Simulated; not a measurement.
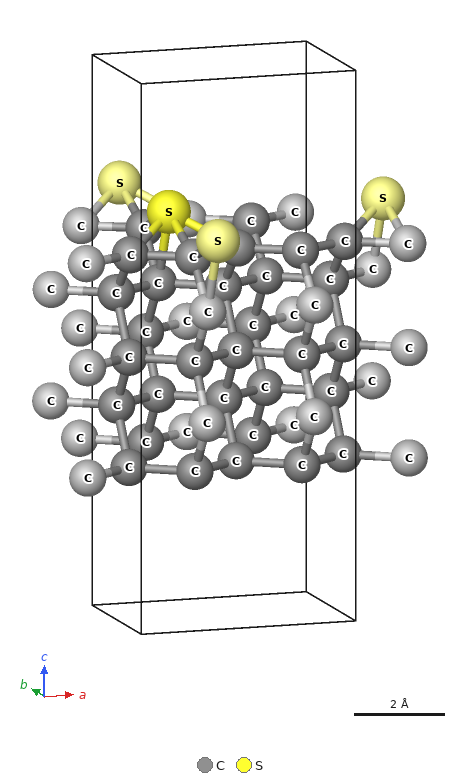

Figure 1. The structure as given in the input (ball-and-stick view of the cell of the calculation, with the vacuum cut short, seen slightly off an axis; neighbours outside the cell are drawn fainter). An atom can appear more than once, as a periodic image.

# Geometry relaxation, with input and output: C20S (part 1 of 4)

System: C20S (slab, 21 atoms in the cell).
Method: DFT PBE, scalar-relativistic, plane waves, PAW, PAW set soft_1, spin-polarised.

The structure derives from an entry of the Crystallography Open Database. The input holds or restrains some coordinates. Forces given for the steps count only the free coordinates.

Output
```
Engine: dft, x86_64-unknown-linux-gnu
Pseudopotentials: kind: paw
Pseudopotential: C, paw, valence charge 4, recommended cutoff 420 eV (normal), [file]
Pseudopotential: S, paw, valence charge 6, recommended cutoff 420 eV (normal), [file]
Functional definition: PBE
  parameter kappa = 0.804
  parameter beta = 0.06672455060314922
  exchange = pbe_x(kappa = kappa, mu = beta*pi^2/3)
  correlation = pbe_c(beta = beta)
Crystal: 21 atoms, lattice volume = 367.631 Å³
Basis set: ecut = 420 eV, 7175 PW (Γ), exchange–correlation on 72×48×288 points (8 copies of the dense FFT grid, shifted against one another)
Bands: 65, of which v1, the nominal top of the filled ones, is band 43 counted from 1 (42 counted from 0)
Symmetry: 2 space group operations
k-points: 15 of 40 (time reversal used)
Non-local potential: C, projectors of the file, l = 0: 2, l = 1: 2, l = 2: 1
Non-local potential: S, projectors of the file, l = 0: 2, l = 1: 2, l = 2: 1
PAW form: soft (Blöchl's): semilocal exchange-correlation on the pseudo side does not see the compensation charge
PAW one-centre angular grid: C, 110 points (default); XC on 64 Gauss nodes
PAW one-centre angular grid: S, 110 points (default); XC on 64 Gauss nodes
Initial density: superposition of atomic densities (neutral atoms: chi_scale 0, normalization atom)
Starting moments: Σ|m| = 2 μB on 1 of 21 sites
Initial wavefunctions: pseudopotential atomic-orbital guess
Functional: x = pbe(κ = 0.804, μ = 0.2195149727645171), c = pbe(β = 0.06672455060314922)
SCF iter   1: F=—  HF=-5906.111958 eV  |F-HF|=—  |Δ(HF+E_count)|=         —  Δρ=4.68e-2 (↑4.68e-2 ↓3.96e-2)  dr2=5.13e1  dr2_m=4.62e-1  M=0.542 μB ∫|m|=0.666 μB  β_m=0.30  ethr=3.10e-3  p=0.000 e·Å  D=9.12e-8 V/Å  ΔV_dip=-0.00 eV  dr2_dipole=1.21e1  V_vac-E_F(+/−)=7.75/7.75 eV  ⟨swp⟩=8.7  Hψ=12001  notcnv=0  defer=278
efield: sawtooth ramp at fractional position 0.8131 (placed from the atoms, in the widest stretch of the axis that holds none; the zero of the levels goes with the place), width 0.0400; the density the first Hamiltonian is built on has a dipole p = 0.000 e·Å; the dipole correction subtracts the counter field D = 9.12e-8 V/Å, which shifts the + side's vacuum level by -0.00 eV against the − side's; the planar-averaged density in the ramp window peaks in size at 2.7e-7 e/Å³
preconditioner: auto → LDOS  [metal: Δε(μ)=0.023 eV  Ē_g=15.861 eV  σ=0.050 eV  W_gap=0.24  n_scr=48 (ndim 8)  ℏωp=18.0 eV  f_vac=0.572  D(μ)=5.17/eV (n_scr^D=24)]
spin=Collinear: LDOS preconditioning applied to the charge; magnetization (m = ρ↑ − ρ↓) channel mixes plain (no charge-response kernel on spin).
SCF iter   2: F=—  HF=-5901.056522 eV  |F-HF|=—  |Δ(HF+E_count)|=    5.06e0  Δρ=3.02e-2 (↑3.02e-2 ↓2.55e-2)  dr2=1.74e1  dr2_m=2.31e-1  M=0.644 μB ∫|m|=0.719 μB  β_m=0.30  ethr=3.10e-3  p=0.056 e·Å  D=2.76e-2 V/Å  ΔV_dip=-0.56 eV  dr2_dipole=3.17e0  V_vac-E_F(+/−)=6.91/7.47 eV  ⟨swp⟩=3.2  Hψ=3758  notcnv=0  defer=504  κ⁻¹=1.0e0(r=1)
SCF iter   3: F=—  HF=-5898.254073 eV  |F-HF|=—  |Δ(HF+E_count)|=    2.80e0  Δρ=1.22e-2 (↑1.22e-2 ↓1.20e-2)  dr2=2.72e0  dr2_m=1.74e-1  M=0.338 μB ∫|m|=0.436 μB  β_m=0.30  ethr=3.10e-3  p=0.133 e·Å  D=6.55e-2 V/Å  ΔV_dip=-1.33 eV  dr2_dipole=2.30e-1  V_vac-E_F(+/−)=5.48/6.82 eV  ⟨swp⟩=4.0  Hψ=3256  notcnv=0  defer=509  κ⁻¹=5.5e-3(r=2)
SCF iter   4: F=—  HF=-5898.165547 eV  |F-HF|=—  |Δ(HF+E_count)|=   8.85e-2  Δρ=9.36e-3 (↑9.36e-3 ↓7.27e-3)  dr2=1.01e0  dr2_m=9.64e-2  M=0.293 μB ∫|m|=0.409 μB  β_m=0.30  ethr=3.10e-3  p=0.134 e·Å  D=6.58e-2 V/Å  ΔV_dip=-1.34 eV  dr2_dipole=1.15e-1  V_vac-E_F(+/−)=5.23/6.57 eV  ⟨swp⟩=3.4  Hψ=2632  notcnv=0  defer=504  κ⁻¹=3.5e-3(r=3)
SCF iter   5: F=—  HF=-5898.069571 eV  |F-HF|=—  |Δ(HF+E_count)|=   9.60e-2  Δρ=4.84e-3 (↑4.71e-3 ↓4.84e-3)  dr2=2.23e-1  dr2_m=6.27e-2  M=0.202 μB ∫|m|=0.317 μB  β_m=0.30  ethr=1.18e-3  p=0.149 e·Å  D=7.31e-2 V/Å  ΔV_dip=-1.49 eV  dr2_dipole=6.41e-2  V_vac-E_F(+/−)=4.83/6.32 eV  ⟨swp⟩=3.2  Hψ=2963  notcnv=0  defer=505  κ⁻¹=1.2e-3(r=4)
SCF iter   6: F=—  HF=-5898.101957 eV  |F-HF|=—  |Δ(HF+E_count)|=   3.24e-2  Δρ=3.69e-3 (↑3.69e-3 ↓3.28e-3)  dr2=1.99e-2  dr2_m=3.90e-2  M=0.150 μB ∫|m|=0.286 μB  β_m=0.30  ethr=2.59e-4  p=0.138 e·Å  D=6.81e-2 V/Å  ΔV_dip=-1.39 eV  dr2_dipole=1.94e-3  V_vac-E_F(+/−)=4.76/6.15 eV  ⟨swp⟩=2.4  Hψ=2826  notcnv=0  defer=503  κ⁻¹=8.6e-5(r=5)
SCF iter   7: F=—  HF=-5898.122288 eV  |F-HF|=—  |Δ(HF+E_count)|=   2.03e-2  Δρ=2.92e-3 (↑2.92e-3 ↓2.67e-3)  dr2=8.34e-3  dr2_m=2.49e-2  M=0.103 μB ∫|m|=0.252 μB  β_m=0.39  ethr=2.32e-5  p=0.137 e·Å  D=6.74e-2 V/Å  ΔV_dip=-1.37 eV  dr2_dipole=3.98e-4  V_vac-E_F(+/−)=4.72/6.10 eV  ⟨swp⟩=2.5  Hψ=2714  notcnv=0  defer=501
Mixer restart at iter 7: flushing history
spin-set hold released at iteration 7 (site moments contracting): the magnetisation degrees of freedom join the quasi-Newton model from the next iteration; the mixer history was flushed
SCF iter   8: F=—  HF=-5898.138206 eV  |F-HF|=—  |Δ(HF+E_count)|=   1.59e-2  Δρ=2.11e-3 (↑2.11e-3 ↓1.97e-3)  dr2=3.54e-3  dr2_m=1.33e-2  M=0.067 μB ∫|m|=0.227 μB  β_m=0.65  ethr=9.70e-6  p=0.135 e·Å  D=6.66e-2 V/Å  ΔV_dip=-1.36 eV  dr2_dipole=1.20e-6  V_vac-E_F(+/−)=4.72/6.08 eV  ⟨swp⟩=2.4  Hψ=2612  notcnv=0  defer=501
density mixer auto → msr1: a metal under ldos (density of states about μ 0.92 of a free-electron gas's, 48 screened modes)
SCF iter   9: F=—  HF=-5898.156243 eV  |F-HF|=—  |Δ(HF+E_count)|=   1.80e-2  Δρ=6.80e-4 (↑6.80e-4 ↓6.51e-4)  dr2=6.98e-4  dr2_m=1.44e-3  M=0.027 μB ∫|m|=0.233 μB  β_m=0.82  ethr=4.12e-6  p=0.129 e·Å  D=6.34e-2 V/Å  ΔV_dip=-1.29 eV  dr2_dipole=1.41e-4  V_vac-E_F(+/−)=4.72/6.02 eV  ⟨swp⟩=3.3  Hψ=3893  notcnv=0  defer=501
SCF iter  10: F=—  HF=-5898.159537 eV  |F-HF|=—  |Δ(HF+E_count)|=   3.29e-3  Δρ=1.03e-3 (↑1.03e-3 ↓1.02e-3)  dr2=3.71e-4  dr2_m=3.52e-3  M=0.048 μB ∫|m|=0.341 μB  β_m=0.91  ethr=8.11e-7  p=0.128 e·Å  D=6.29e-2 V/Å  ΔV_dip=-1.28 eV  dr2_dipole=1.10e-4  V_vac-E_F(+/−)=4.73/6.01 eV  ⟨swp⟩=3.1  Hψ=3183  notcnv=0  defer=501
SCF iter  11: F=—  HF=-5898.167547 eV  |F-HF|=—  |Δ(HF+E_count)|=   8.01e-3  Δρ=1.68e-3 (↑1.66e-3 ↓1.68e-3)  dr2=4.54e-4  dr2_m=9.36e-3  M=0.084 μB ∫|m|=0.528 μB  β_m=0.49  ethr=4.31e-7  p=0.128 e·Å  D=6.28e-2 V/Å  ΔV_dip=-1.28 eV  dr2_dipole=1.01e-4  V_vac-E_F(+/−)=4.73/6.01 eV  ⟨swp⟩=3.5  Hψ=3831  notcnv=0  defer=501  recentre
SCF iter  12: F=-5898.191505 eV  HF=-5898.176235 eV  |F-HF|=1.53e-2  |Δ(HF+E_count)|=   8.69e-3  Δρ=2.05e-3 (↑2.05e-3 ↓2.02e-3)  dr2=4.93e-4  dr2_m=1.39e-2  M=0.086 μB ∫|m|=0.662 μB  β_m=0.22  ethr=4.31e-7  p=0.127 e·Å  D=6.27e-2 V/Å  ΔV_dip=-1.28 eV  dr2_dipole=8.20e-5  V_vac-E_F(+/−)=4.73/6.01 eV  ⟨swp⟩=3.3  Hψ=3230  notcnv=0  defer=502
SCF iter  13: F=-5898.228248 eV  HF=-5898.201466 eV  |F-HF|=2.68e-2  |Δ(HF+E_count)|=   2.52e-2  Δρ=2.83e-3 (↑2.65e-3 ↓2.83e-3)  dr2=1.72e-3  dr2_m=2.53e-2  M=0.081 μB ∫|m|=0.947 μB  β_m=0.72  ethr=4.31e-7  p=0.127 e·Å  D=6.26e-2 V/Å  ΔV_dip=-1.28 eV  dr2_dipole=5.91e-4  V_vac-E_F(+/−)=4.73/6.00 eV  ⟨swp⟩=4.0  Hψ=4042  notcnv=0  defer=502
SCF iter  14: F=-5898.165815 eV  HF=-5898.161052 eV  |F-HF|=4.76e-3  |Δ(HF+E_count)|=   4.04e-2  Δρ=1.23e-3 (↑1.23e-3 ↓1.16e-3)  dr2=5.49e-4  dr2_m=4.78e-3  M=0.058 μB ∫|m|=0.387 μB  β_m=0.76  ethr=4.31e-7  p=0.127 e·Å  D=6.27e-2 V/Å  ΔV_dip=-1.28 eV  dr2_dipole=1.41e-4  V_vac-E_F(+/−)=4.73/6.00 eV  ⟨swp⟩=4.6  Hψ=5056  notcnv=0  defer=503  recentre
SCF iter  15: F=-5898.163283 eV  HF=-5898.159844 eV  |F-HF|=3.44e-3  |Δ(HF+E_count)|=   1.21e-3  Δρ=1.09e-3 (↑1.09e-3 ↓1.00e-3)  dr2=5.66e-4  dr2_m=3.67e-3  M=0.052 μB ∫|m|=0.344 μB  β_m=0.35  ethr=4.31e-7  p=0.127 e·Å  D=6.27e-2 V/Å  ΔV_dip=-1.28 eV  dr2_dipole=1.69e-4  V_vac-E_F(+/−)=4.72/6.00 eV  ⟨swp⟩=2.9  Hψ=2988  notcnv=0  defer=503  recentre
SCF iter  16: F=-5898.269695 eV  HF=-5898.269280 eV  |F-HF|=4.15e-4  |Δ(HF+E_count)|=   1.09e-1  Δρ=3.70e-3 (↑3.06e-3 ↓3.70e-3)  dr2=3.22e-2  dr2_m=3.78e-2  M=0.119 μB ∫|m|=1.421 μB  β_m=0.46  ethr=4.31e-7  p=0.127 e·Å  D=6.26e-2 V/Å  ΔV_dip=-1.28 eV  dr2_dipole=1.36e-2  V_vac-E_F(+/−)=4.72/6.00 eV  ⟨swp⟩=5.5  Hψ=5436  notcnv=0  defer=503
SCF iter  17: F=-5898.323277 eV  HF=-5898.395829 eV  |F-HF|=7.26e-2  |Δ(HF+E_count)|=   1.27e-1  Δρ=2.93e-3 (↑2.54e-3 ↓2.93e-3)  dr2=7.24e-2  dr2_m=2.31e-2  M=0.171 μB ∫|m|=2.082 μB  β_m=0.88  ethr=4.31e-7  p=0.127 e·Å  D=6.25e-2 V/Å  ΔV_dip=-1.27 eV  dr2_dipole=3.13e-2  V_vac-E_F(+/−)=4.74/6.02 eV  ⟨swp⟩=5.5  Hψ=6121  notcnv=0  defer=503
SCF iter  18: F=-5898.190921 eV  HF=-5898.177509 eV  |F-HF|=1.34e-2  |Δ(HF+E_count)|=   2.18e-1  Δρ=2.19e-3 (↑2.00e-3 ↓2.19e-3)  dr2=2.80e-3  dr2_m=1.46e-2  M=0.087 μB ∫|m|=0.694 μB  β_m=0.76  ethr=4.31e-7  p=0.125 e·Å  D=6.13e-2 V/Å  ΔV_dip=-1.25 eV  dr2_dipole=7.41e-4  V_vac-E_F(+/−)=4.74/5.99 eV  ⟨swp⟩=6.1  Hψ=6669  notcnv=0  defer=504  recentre
SCF iter  19: F=-5898.225853 eV  HF=-5898.429361 eV  |F-HF|=2.04e-1  |Δ(HF+E_count)|=   2.52e-1  Δρ=3.63e-3 (↑3.63e-3 ↓2.32e-3)  dr2=1.69e-1  dr2_m=2.41e-2  M=0.348 μB ∫|m|=3.137 μB  β_m=0.88  ethr=4.31e-7  p=0.107 e·Å  D=5.28e-2 V/Å  ΔV_dip=-1.08 eV  dr2_dipole=6.81e-2  V_vac-E_F(+/−)=4.79/5.86 eV  ⟨swp⟩=6.4  Hψ=8208  notcnv=0  defer=504  recentre
SCF iter  20: F=-5898.366810 eV  HF=-5898.403717 eV  |F-HF|=3.69e-2  |Δ(HF+E_count)|=   2.56e-2  Δρ=3.04e-3 (↑1.96e-3 ↓3.04e-3)  dr2=5.37e-2  dr2_m=1.79e-2  M=0.271 μB ∫|m|=2.316 μB  β_m=0.76  ethr=4.31e-7  p=0.107 e·Å  D=5.25e-2 V/Å  ΔV_dip=-1.07 eV  dr2_dipole=1.52e-2  V_vac-E_F(+/−)=4.76/5.82 eV  ⟨swp⟩=5.8  Hψ=7223  notcnv=0  defer=508
SCF iter  21: F=-5898.372883 eV  HF=-5898.442195 eV  |F-HF|=6.93e-2  |Δ(HF+E_count)|=   3.85e-2  Δρ=2.36e-3 (↑1.35e-3 ↓2.36e-3)  dr2=6.73e-2  dr2_m=7.66e-3  M=0.326 μB ∫|m|=2.599 μB  β_m=0.70  ethr=4.31e-7  p=0.105 e·Å  D=5.15e-2 V/Å  ΔV_dip=-1.05 eV  dr2_dipole=2.13e-2  V_vac-E_F(+/−)=4.77/5.82 eV  ⟨swp⟩=4.4  Hψ=5177  notcnv=0  defer=508
SCF iter  22: F=-5898.372953 eV  HF=-5898.445049 eV  |F-HF|=7.21e-2  |Δ(HF+E_count)|=   2.85e-3  Δρ=2.23e-3 (↑1.33e-3 ↓2.23e-3)  dr2=6.75e-2  dr2_m=6.89e-3  M=0.332 μB ∫|m|=2.622 μB  β_m=0.64  ethr=4.31e-7  p=0.106 e·Å  D=5.20e-2 V/Å  ΔV_dip=-1.06 eV  dr2_dipole=2.22e-2  V_vac-E_F(+/−)=4.77/5.83 eV  ⟨swp⟩=2.2  Hψ=2723  notcnv=0  defer=508
SCF iter  23: F=-5898.373053 eV  HF=-5898.447915 eV  |F-HF|=7.49e-2  |Δ(HF+E_count)|=   2.87e-3  Δρ=2.17e-3 (↑1.31e-3 ↓2.17e-3)  dr2=6.86e-2  dr2_m=6.36e-3  M=0.344 μB ∫|m|=2.661 μB  β_m=0.60  ethr=4.31e-7  p=0.106 e·Å  D=5.20e-2 V/Å  ΔV_dip=-1.06 eV  dr2_dipole=2.27e-2  V_vac-E_F(+/−)=4.77/5.83 eV  ⟨swp⟩=2.9  Hψ=2701  notcnv=0  defer=508
SCF iter  24: F=-5898.370251 eV  HF=-5898.451080 eV  |F-HF|=8.08e-2  |Δ(HF+E_count)|=   3.16e-3  Δρ=2.05e-3 (↑1.21e-3 ↓2.05e-3)  dr2=7.15e-2  dr2_m=5.09e-3  M=0.332 μB ∫|m|=2.662 μB  β_m=0.04  ethr=4.31e-7  p=0.106 e·Å  D=5.20e-2 V/Å  ΔV_dip=-1.06 eV  dr2_dipole=2.41e-2  V_vac-E_F(+/−)=4.78/5.84 eV  ⟨swp⟩=3.0  Hψ=2758  notcnv=0  defer=508
SCF iter  25: F=-5898.371702 eV  HF=-5898.447487 eV  |F-HF|=7.58e-2  |Δ(HF+E_count)|=   3.59e-3  Δρ=2.22e-3 (↑1.37e-3 ↓2.22e-3)  dr2=6.94e-2  dr2_m=6.98e-3  M=0.333 μB ∫|m|=2.649 μB  β_m=0.23  ethr=4.31e-7  p=0.110 e·Å  D=5.43e-2 V/Å  ΔV_dip=-1.11 eV  dr2_dipole=2.41e-2  V_vac-E_F(+/−)=4.79/5.90 eV  ⟨swp⟩=3.7  Hψ=4337  notcnv=0  defer=508
SCF iter  26: F=-5898.391925 eV  HF=-5898.459582 eV  |F-HF|=6.77e-2  |Δ(HF+E_count)|=   1.21e-2  Δρ=1.36e-3 (↑1.06e-3 ↓1.36e-3)  dr2=5.47e-2  dr2_m=2.59e-3  M=0.366 μB ∫|m|=2.849 μB  β_m=0.57  ethr=4.31e-7  p=0.103 e·Å  D=5.06e-2 V/Å  ΔV_dip=-1.03 eV  dr2_dipole=2.02e-2  V_vac-E_F(+/−)=4.80/5.83 eV  ⟨swp⟩=4.2  Hψ=4560  notcnv=0  defer=508
SCF iter  27: F=-5898.455340 eV  HF=-5898.455796 eV  |F-HF|=4.56e-4  |Δ(HF+E_count)|=   3.79e-3  Δρ=7.95e-4 (↑6.08e-4 ↓7.95e-4)  dr2=2.76e-3  dr2_m=1.33e-3  M=0.354 μB ∫|m|=2.798 μB  β_m=0.67  ethr=4.31e-7  p=0.090 e·Å  D=4.44e-2 V/Å  ΔV_dip=-0.90 eV  dr2_dipole=6.22e-4  V_vac-E_F(+/−)=4.82/5.72 eV  ⟨swp⟩=3.9  Hψ=4618  notcnv=0  defer=508
SCF iter  28: F=-5898.456896 eV  HF=-5898.458581 eV  |F-HF|=1.68e-3  |Δ(HF+E_count)|=   2.78e-3  Δρ=3.11e-4 (↑2.88e-4 ↓3.11e-4)  dr2=1.58e-3  dr2_m=2.03e-4  M=0.364 μB ∫|m|=2.872 μB  β_m=0.67  ethr=4.31e-7  p=0.088 e·Å  D=4.33e-2 V/Å  ΔV_dip=-0.88 eV  dr2_dipole=5.45e-4  V_vac-E_F(+/−)=4.83/5.71 eV  ⟨swp⟩=3.5  Hψ=4298  notcnv=0  defer=512
SCF iter  29: F=-5898.458829 eV  HF=-5898.458838 eV  |F-HF|=8.82e-6  |Δ(HF+E_count)|=   2.58e-4  Δρ=1.20e-4 (↑1.20e-4 ↓9.47e-5)  dr2=6.93e-5  dr2_m=3.19e-5  M=0.359 μB ∫|m|=2.838 μB  β_m=0.73  ethr=4.31e-7  p=0.085 e·Å  D=4.20e-2 V/Å  ΔV_dip=-0.86 eV  dr2_dipole=4.36e-6  V_vac-E_F(+/−)=4.83/5.69 eV  ⟨swp⟩=3.0  Hψ=2910  notcnv=0  defer=512
SCF iter  30: F=-5898.458884 eV  HF=-5898.458888 eV  |F-HF|=4.29e-6  |Δ(HF+E_count)|=   4.99e-5  Δρ=3.98e-5 (↑3.98e-5 ↓3.89e-5)  dr2=1.18e-5  dr2_m=3.76e-6  M=0.360 μB ∫|m|=2.834 μB  β_m=0.72  ethr=1.82e-8  p=0.086 e·Å  D=4.22e-2 V/Å  ΔV_dip=-0.86 eV  dr2_dipole=1.03e-6  V_vac-E_F(+/−)=4.83/5.69 eV  ⟨swp⟩=30.0  Hψ=21361  notcnv=0
SCF iter  31: F=-5898.458894 eV  HF=-5898.458894 eV  |F-HF|=6.96e-8  |Δ(HF+E_count)|=   5.86e-6  Δρ=1.21e-5 (↑1.21e-5 ↓9.71e-6)  dr2=8.18e-7  dr2_m=2.69e-7  M=0.360 μB ∫|m|=2.833 μB  ethr=1.37e-8  p=0.086 e·Å  D=4.23e-2 V/Å  ΔV_dip=-0.86 eV  dr2_dipole=6.61e-8  V_vac-E_F(+/−)=4.83/5.69 eV  ⟨swp⟩=13.2  Hψ=10014  notcnv=0
at 10 of the mixer's solves, the last at iteration 23, it left a direction of its history that read negative out of its fit and stepped the other way along it
SCF 1 converged in 31 iterations: F = -5898.458894 eV  dr2 = 8.18e-7
  greatest PAW one-centre occupation: 0.880 electrons in one spin orbital (limit 2), on the S atom at site 20 (counted from 0), in its partial waves of l = 0
relax step   1: F+E_penalty+E_count = -5898.45889390 eV  Δ(F+E_penalty+E_count) = +0.000e0 eV  max|allowed force component| = 1.574e1 eV/Å  Δτ_max = 0.0000 Å  (31 SCF iters, dr2 threshold 1.56e-5 eV, accepted)
Initial density: handed on by an earlier stage of this run
Starting moments: Σ|m| = 2 μB on 1 of 21 sites; this step starts from the density that it was given
Initial wavefunctions: those handed on with the density
iter 1 solved again at ethr=1.40e-4 eV; its pass at ethr=3.10e-3 eV (dr2=1.21e-1 eV) is discarded
```

Cost: the PBE relaxation behind this (21 atoms in its input) took 7.9 min (wall time) on 2 threads of Intel Xeon Platinum 8175M (Skylake/Cascade Lake), with a peak memory of 1 GiB. Launch command: `dft run input.yaml --threads 2 --pin off --max-ram 6144MiB --backend cpu --events-out ev --progress --plain --runs-dir out`. The host was shared, and the program was a development build.
